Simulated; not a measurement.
# SnO2 (P4_2/mnm): V in place of Sn, part 3 of 3

What happens around V in place of Sn in SnO2 (P4_2/mnm)? The defect sits in a supercell of 24 host atoms, whose cell is held, in several charge states.

DFT PBEsol, scalar-relativistic, plane waves, PAW. The steps go on from the part before.

## 8. More of the same log: V_Sn, charge +1, atoms relaxed at the host's cell

The log, continued, cut to the lines that bear on the results:

```text
relax step   1: F+E_penalty+E_count = -53518.78965244 eV  Δ(F+E_penalty+E_count) = +0.000e0 eV  max|allowed force component| = 9.881e-1 eV/Å  Δτ_max = 0.0000 Å  (16 SCF iters, dr2 threshold 2.25e-5 eV, accepted)
[...]
relax step   5: F+E_penalty+E_count = -53518.96573905 eV  Δ(F+E_penalty+E_count) = -1.605e-4 eV  max|allowed force component| = 5.928e-2 eV/Å  Δτ_max = 0.0041 Å  (7 SCF iters, accepted)
[...]
  atom   4  Sn    -0.00000000     0.00000000     0.00008096
  atom   5  Sn     0.00000000     0.00000000     0.00018695
  atom   6  Sn     0.00000000     0.00000000    -0.00018695
  atom   7  Sn     0.00000000    -0.00000000     0.00084140
  atom   8  Sn     0.00000000    -0.00000000    -0.00084140
[...]
--- Charged-cell corrections in eV (Makov–Payne, q = +1.000 e, ε = [13.482, 13.482, 10.426]) ---
  F (periodic)     = -53518.966015  (uncorrected; the corrections below are reported, never added to it)
```

## 9. The output, continued: V_Sn, charge +1, atoms relaxed at the host's cell

The log, continued:

```text
  E_corr1          = +0.249826  (monopole, q²α_M/2ε̄L, of the cell on which ε is isotropic)
  F Makov-Payne    = -53518.716189  (F + E_corr1; no measured alignment; for a localised charge, not one spread in a band: unchecked)
  no potential alignment in this run, which stands beside a crystal: run the host's input off dft write-host-input, and read the two finished runs by dft place-levels (neither reads a slab, a wire or a sheet, whose cell leaves a vacuum)
--- Band table (eV; the first three rows and the last of 16) ---
  k-point 0 ↑: bands = ["-56.4520", "-30.4336", "-30.3657", "-30.1752", "-12.1759", "-12.0162", "-11.8619", "-11.8521", "-11.7426", "-11.7143", "-11.7131", "-11.6720", "-11.6168", "-11.5812", "-11.4906", "-11.4732", "-11.3327", "-11.3165", "-11.3091", "-11.2779", "-11.2506", "-11.2435", "-11.2347", "-11.2339", "-11.2144", "-11.1969", "-11.1937", "-11.1933", "-11.1931", "-11.1781", "-11.1057", "-11.0222", "-10.9974", "-10.9861", "-10.9841", "-10.9760", "-10.9701", "-10.9153", "-10.9103", "-9.8816", "-8.5683", "-8.3176", "-8.2530", "-8.2148", "-8.1574", "-8.1012", "-8.0958", "-8.0939", "-8.0329", "-7.6391", "-7.5542", "-7.3955", "-7.0169", "-6.7494", "-6.7264", "0.7483", "1.5863", "1.6527", "1.7736", "1.9301", "2.1474", "3.5111", "3.7865", "4.2826", "4.3208", "4.7167", "4.8173", "4.8403", "4.8569", "4.9250", "5.0086", "5.2630", "5.3287", "5.3468", "5.3527", "5.5467", "5.6350", "5.6600", "5.7962", "5.8089", "5.9030", "6.2438", "6.4931", "6.5161", "6.5226", "6.7624", "6.8626", "6.9167", "6.9937", "7.1458", "7.5465", "7.5479", "7.5804", "7.7621", "7.8410", "7.8789", "7.9144", "7.9667", "7.9728", "8.0262", "8.0393", "8.1113", "8.7733", "9.7078", "10.0678", "10.3123", "10.4515", "11.6079", "12.9678", "12.9770", "13.4623", "13.9830", "14.0772", "14.3898", "14.3971", "14.8870", "15.0263", "16.9404", "17.0103", "17.4509", "17.4660", "18.0008", "18.3227", "18.4387", "18.5425", "18.8572", "18.9587", "19.0031"]
  k-point 1 ↑: bands = ["-56.4520", "-30.4336", "-30.3657", "-30.1752", "-12.0925", "-12.0060", "-11.9615", "-11.8742", "-11.8556", "-11.7767", "-11.7282", "-11.7115", "-11.5507", "-11.4660", "-11.4061", "-11.3845", "-11.3432", "-11.3049", "-11.2998", "-11.2843", "-11.2789", "-11.2493", "-11.2348", "-11.2340", "-11.2134", "-11.2078", "-11.2028", "-11.1990", "-11.1885", "-11.1783", "-11.0969", "-11.0216", "-11.0063", "-10.9874", "-10.9850", "-10.9751", "-10.9699", "-10.9152", "-10.9103", "-9.7149", "-9.1597", "-8.5505", "-8.2595", "-8.2031", "-8.1723", "-8.0927", "-8.0643", "-7.9370", "-7.7781", "-7.5345", "-7.4239", "-7.0907", "-7.0251", "-6.8983", "-6.8781", "0.7478", "0.9476", "1.1534", "1.5451", "2.5233", "3.0839", "3.7797", "3.8374", "3.8534", "4.3387", "4.4558", "4.9013", "4.9628", "5.0083", "5.0795", "5.1229", "5.1985", "5.2472", "5.3723", "5.4824", "5.5051", "5.6838", "5.8838", "5.9652", "6.0209", "6.0447", "6.2156", "6.2841", "6.4061", "6.4393", "6.6117", "6.6164", "6.6311", "6.7571", "7.2429", "7.2973", "7.4066", "7.7334", "7.7648", "7.7719", "7.8516", "7.9047", "7.9337", "7.9890", "8.0662", "8.0769", "8.1049", "8.5752", "9.4866", "10.3525", "10.4332", "11.2119", "11.5576", "12.7791", "12.9968", "13.1687", "13.3318", "13.8693", "14.4831", "14.7347", "15.7777", "16.0186", "16.1743", "16.3103", "17.2398", "17.3490", "17.6654", "17.7673", "18.0567", "18.0876", "18.7371", "18.8164", "19.2060"]
  k-point 2 ↑: bands = ["-56.4520", "-30.4336", "-30.3657", "-30.1752", "-12.1088", "-12.0016", "-11.9931", "-11.9237", "-11.8633", "-11.7810", "-11.7303", "-11.6183", "-11.5286", "-11.4697", "-11.4247", "-11.3613", "-11.3410", "-11.3194", "-11.2926", "-11.2827", "-11.2452", "-11.2368", "-11.2312", "-11.2162", "-11.2111", "-11.2096", "-11.1987", "-11.1904", "-11.1823", "-11.1759", "-11.0963", "-11.0324", "-11.0059", "-10.9847", "-10.9768", "-10.9746", "-10.9722", "-10.9174", "-10.9093", "-9.6607", "-8.9812", "-8.7024", "-8.6301", "-8.5170", "-8.1195", "-8.0962", "-8.0652", "-8.0287", "-7.8490", "-7.5834", "-7.1467", "-7.0849", "-6.8479", "-6.7912", "-6.7137", "1.0526", "1.3299", "1.5151", "1.8563", "2.2385", "2.5461", "3.3448", "3.7483", "3.9306", "4.0365", "4.1940", "4.3802", "4.5076", "4.6174", "4.8984", "4.9302", "5.0166", "5.2174", "5.3089", "5.4040", "5.4523", "5.7473", "5.7546", "5.8384", "6.0463", "6.1253", "6.4219", "6.4674", "6.6085", "6.8634", "6.9453", "7.1272", "7.2539", "7.2571", "7.3384", "7.5070", "7.5251", "7.5598", "7.5715", "7.6517", "7.7256", "7.7334", "7.8907", "7.9388", "8.0257", "8.0984", "8.2302", "8.5423", "9.6229", "10.3494", "10.4113", "11.2519", "11.7494", "12.3334", "13.1324", "13.7278", "13.9600", "14.1370", "14.2811", "14.7367", "15.4220", "15.6061", "16.5492", "16.5796", "16.7589", "17.0751", "17.7764", "17.8617", "18.1076", "18.4283", "18.7577", "18.7779", "19.0942"]
  k-point 7 ↓: bands = ["-56.4520", "-30.4336", "-30.3657", "-30.1752", "-12.1622", "-12.0335", "-11.9917", "-11.9600", "-11.8789", "-11.7419", "-11.7106", "-11.5741", "-11.5027", "-11.4588", "-11.3904", "-11.3411", "-11.3279", "-11.3020", "-11.2996", "-11.2579", "-11.2449", "-11.2385", "-11.2288", "-11.2219", "-11.2164", "-11.2022", "-11.1999", "-11.1920", "-11.1748", "-11.1645", "-11.1087", "-11.0325", "-10.9952", "-10.9851", "-10.9771", "-10.9752", "-10.9714", "-10.9177", "-10.9086", "-9.5529", "-8.8238", "-8.7786", "-8.7043", "-8.6662", "-8.6415", "-8.3974", "-8.3775", "-7.6699", "-7.6681", "-7.2814", "-7.0816", "-7.0293", "-6.7961", "-6.7479", "-6.6710", "1.4346", "1.6627", "1.8957", "2.0795", "2.1335", "2.2558", "3.1884", "3.5838", "3.6681", "3.7107", "4.0373", "4.0704", "4.0921", "4.3358", "4.6574", "4.8680", "4.8908", "5.2632", "5.2643", "5.4357", "5.5086", "5.6051", "5.7462", "6.0793", "6.1441", "6.2537", "6.5074", "6.6474", "6.8636", "7.0123", "7.1238", "7.2085", "7.2339", "7.2708", "7.4241", "7.4349", "7.4902", "7.5344", "7.5619", "7.5770", "7.7428", "7.7565", "7.9076", "7.9778", "7.9998", "8.1106", "8.1264", "8.3455", "9.7384", "10.2491", "10.3178", "11.7421", "12.4633", "12.5475", "13.4774", "13.6607", "14.0238", "14.0300", "14.3198", "14.6736", "15.3593", "15.4638", "16.7675", "16.8117", "17.0374", "17.1763", "17.2193", "17.6416", "17.9882", "18.0535", "18.1339", "18.5479", "18.8735"]
--- Relaxed structure (6 steps of the walk, 6 accepted, 0 SCFs on fresh bases) ---
  F+E_penalty+E_count = -53518.96601476 eV   max|allowed force component| = 8.414e-4 eV/Å
  atoms:
    - { symbol: V, position: [0.125, 0.625, 0.24999999999999997] }
    - { symbol: Sn, position: [0.8767744568953166, 0.37677445689531663, 0.7535489137906334] }
    - { symbol: Sn, position: [0.625, 0.125, 0.24999999999999997] }
    - { symbol: Sn, position: [0.3732255431046833, 0.8732255431046831, 0.7464510862093665] }
    - { symbol: Sn, position: [0.7486758385363159, 0.7486758385363159, 0.4973516770726318] }
    - { symbol: Sn, position: [0.5013241614636841, 0.5013241614636841, 0.0026483229273682064] }
    - { symbol: Sn, position: [0.24788286377731783, 0.24788286377731783, 0.49576572755463566] }
    - { symbol: Sn, position: [0.002117136222682146, 0.002117136222682146, 0.004234272445364292] }
    - { symbol: O, position: [0.4190720593667844, 0.6249999999999999, 0.24999999999999997] }
    - { symbol: O, position: [0.18093900390528556, 0.37426018339601885, 0.7485203667920377] }
    - { symbol: O, position: [0.930104410690541, 0.12499999999999999, 0.24999999999999997] }
    - { symbol: O, position: [0.6824186371132477, 0.8757398166039809, 0.7514796332079622] }
    - { symbol: O, position: [0.8309279406332155, 0.625, 0.24999999999999997] }
    - { symbol: O, position: [0.5675813628867522, 0.37426018339601885, 0.7485203667920377] }
    - { symbol: O, position: [0.31989558930945894, 0.12499999999999997, 0.24999999999999997] }
    - { symbol: O, position: [0.06906099609471439, 0.875739816603981, 0.7514796332079622] }
    - { symbol: O, position: [0.23658063683065547, 0.5536318455770279, 0.47316127366131094] }
    - { symbol: O, position: [0.013419363169344514, 0.330470571915717, 0.02683872633868903] }
    - { symbol: O, position: [0.7511452248819361, 0.05682375990398644, 0.5022904497638725] }
    - { symbol: O, position: [0.49885477511806364, 0.8045333101401138, -0.002290449763872494] }
    - { symbol: O, position: [0.23658063683065547, 0.9195294280842828, 0.47316127366131094] }
    - { symbol: O, position: [0.013419363169344459, 0.696368154422972, 0.02683872633868903] }
    - { symbol: O, position: [0.751145224881936, 0.445466689859886, 0.5022904497638725] }
    - { symbol: O, position: [0.49885477511806353, 0.1931762400960135, -0.002290449763872494] }
--- Löwdin populations: 24 sites ---
  site symbol       q [e]    m [muB]
     0      V     11.4794     0.0000
     1     Sn     12.2819    -0.0000
     2     Sn     12.2722     0.0000
     3     Sn     12.2819    -0.0000
     4     Sn     12.2928     0.0000
     5     Sn     12.2928     0.0000
     6     Sn     12.2834    -0.0000
     7     Sn     12.2834    -0.0000
     8      O      6.6961    -0.0000
     9      O      6.7487     0.0000
    10      O      6.7549    -0.0000
    11      O      6.7487     0.0000
    12      O      6.6961    -0.0000
    13      O      6.7487     0.0000
    14      O      6.7549    -0.0000
    15      O      6.7487     0.0000
    16      O      6.6558     0.0000
    17      O      6.6558     0.0000
    18      O      6.7583     0.0000
    19      O      6.7583     0.0000
    20      O      6.6558     0.0000
    21      O      6.6558     0.0000
    22      O      6.7583     0.0000
    23      O      6.7583     0.0000
  spilling = 0.004751 (of n_electrons = 206.000000)
```

Wall time 28 s (8 threads of AMD EPYC 9B14 (Zen 4), shared host); peak memory 1.8 GiB.

Relaxation path:

```tsv
step	energy from step 1 (eV/cell)	largest force component (eV/Å)
1	0.0000	0.9881
2	-0.1414	0.4460
3	-0.1719	0.1507
4	-0.1759	0.0737
5	-0.1761	0.0593
6	-0.1764	0.0008
```

Step 1 is the start.

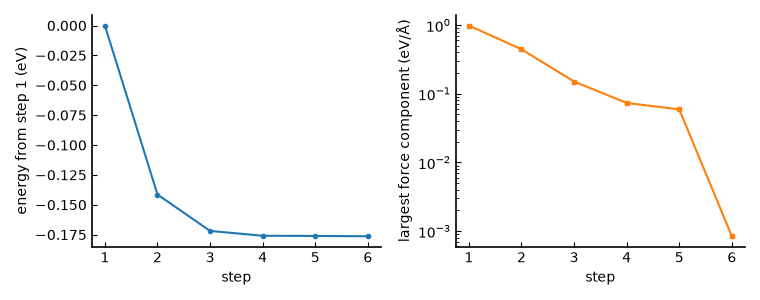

Energy and largest force along the relaxation.

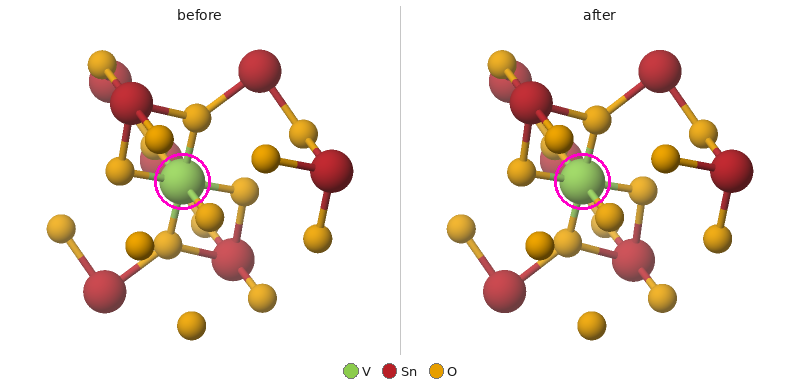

Before and after, at one scale. Each atom of the cell is drawn once, at one copy chosen for all pictures, so bonds across the cell's faces may be missing.

The largest move, 0.06 Å, is shared by several atoms, O21 among them.

Result: free energy -53518.966 eV, gap on the mesh 0.70 eV, cell moment 0.00 μB.

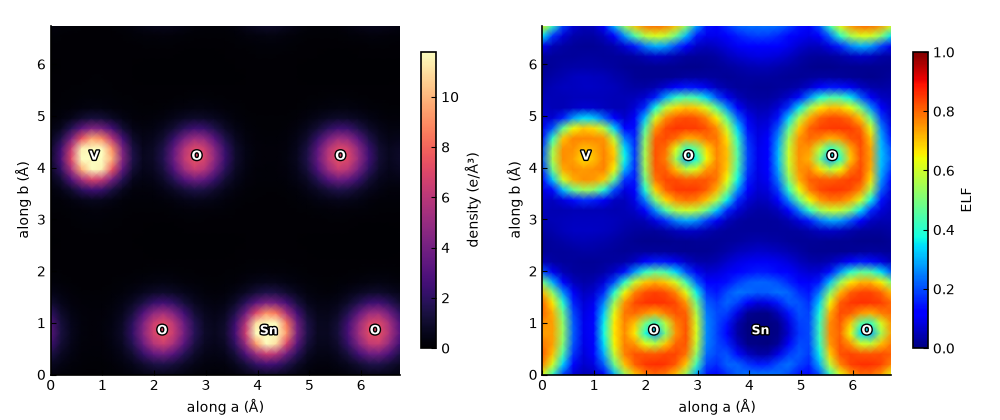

Density (left) and ELF (right) in a lattice plane of the grid's cell (edges 6.74 and 6.74 Å, at 0.250 of the third edge), which holds V and Sn and O. Only atoms in the plane are labelled; the density scale stops at 11.78 e/Å³. Both are smooth fields of the valence electrons: close to the nuclei they are not physical.

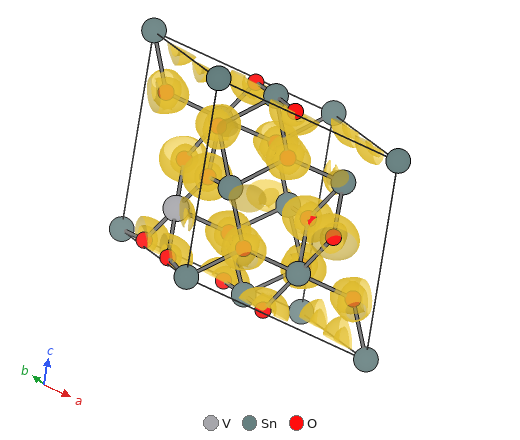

Surface of ELF = 0.78, drawn in one cell.

Maxima of ELF outside the ion cores: 0.86 beside O, off the lines to its neighbours, 0.6 Å from O; 0.84 in the shell around O, 0.6 Å from O.

## 10. The neighbours

| state | neighbours of the first change (round the atom where it ends) | largest move from the ideal sites (Å) | cell moment (μB) | gap on the mesh (eV) |
| --- | --- | --- | --- | --- |
| ideal sites | 2 O at 2.06, 4 O at 2.07 Å |  | 0.00 |  |
| charge 0 | 4 O at 1.95, 2 O at 1.99 Å | 0.12 | 0.96 | 0.02 |
| charge +1 | 4 O at 1.89, 2 O at 1.98 Å | 0.19 | 0.00 | 0.70 |

## 11. Charge states against the Fermi level

dft place-levels adds the point-charge and alignment terms and sets the Fermi level at the host's valence top:

```tsv
charge	point-charge term (eV)	alignment (eV)	energy over the neutral state (eV)
+1	0.25	-0.45	-0.87
0	0.00	0.00	0.00
```

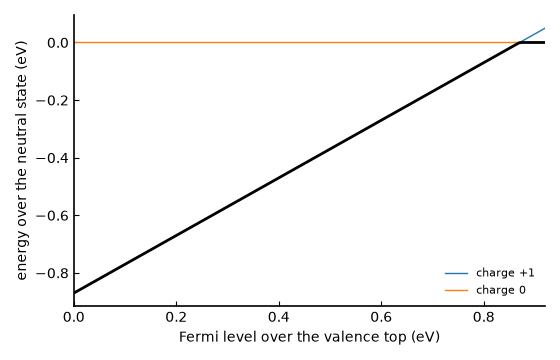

Energy of each charge state across the gap; the thick line is the lowest.

## 12. Outcome

What follows sums up all 3 parts.

| quantity | value |
| --- | --- |
| formation energy, neutral | -1.43 eV |
| largest move, neutral | 0.12 Å |
| host gap | 0.92 eV |
| transition levels over the valence top | (+1/0) 0.87 eV |

**Reading.** With atoms taken from and given to the elements' standard states, the neutral defect gains 1.43 eV; that is one limit of the chemical potentials, and it holds no correction for gases. A gain means that this limit lies outside the range in which the host is stable, or that the atom binds strongly. In the neutral cell the 6 nearest neighbours move in by 0.10 Å on average. With charge the mean shift is -0.15 Å at +1. Of the charges run, across the gap the lowest goes +1 → 0. The program doubts the potential alignment. The levels are placed in the host's semilocal Kohn-Sham gap. A cell of 24 atoms is small: the defect feels its images, and no test of size was made. Starting moments were lost in some runs.

Spin-orbit coupling is left out, though the cell holds Sn; it can move the gap. A log calls its force constants unconverged on the k mesh, so modes and the static dielectric constant formed from them are rough. In a charged cell the pressure and stress hold a term of the neutralising background, so they aren't those of the solid.
